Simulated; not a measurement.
# The crystal structure of YbBi₂IO₄

YbBi₂IO₄, tetragonal, space group P4/mmm (No. 123); a = 3.899 Å and c = 9.522 Å. Cell and atoms were relaxed with PBE with D4 dispersion.

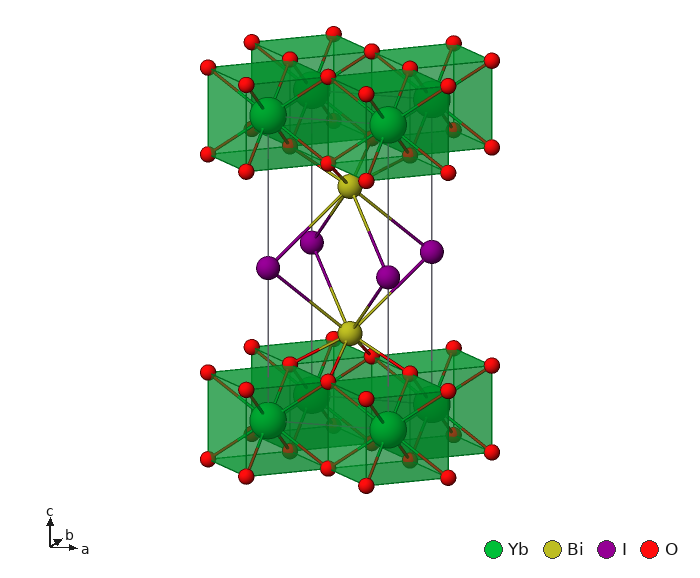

The Yb atoms sit inside the shaded polyhedra. Thin lines mark the conventional cell. Atoms beyond the cell are drawn where they complete the neighbours of those inside.

Each Yb has eight O neighbours, 2.37 Å away, at the corners of a cube. Around each Bi lie four O and four I, at the corners of a distorted square antiprism, four at 2.24 Å and four at 3.59 Å. The YbO₈ cubes share edges with one another. Each I is bound to eight Bi. Each O is bound to two Bi and two Yb. The bonds link all atoms into one three-dimensional net.

The conventional cell holds 1 formula unit in 144.7 Å³, which makes a density of 8.97 g/cm³.

Run time: 44 s on 8 threads of Arm Neoverse V2, shared host (cell relaxation, PBE+D4, spin-polarised, YbBi2IO4, 8 atoms, k-mesh 6×6×4, cutoff 420 eV).
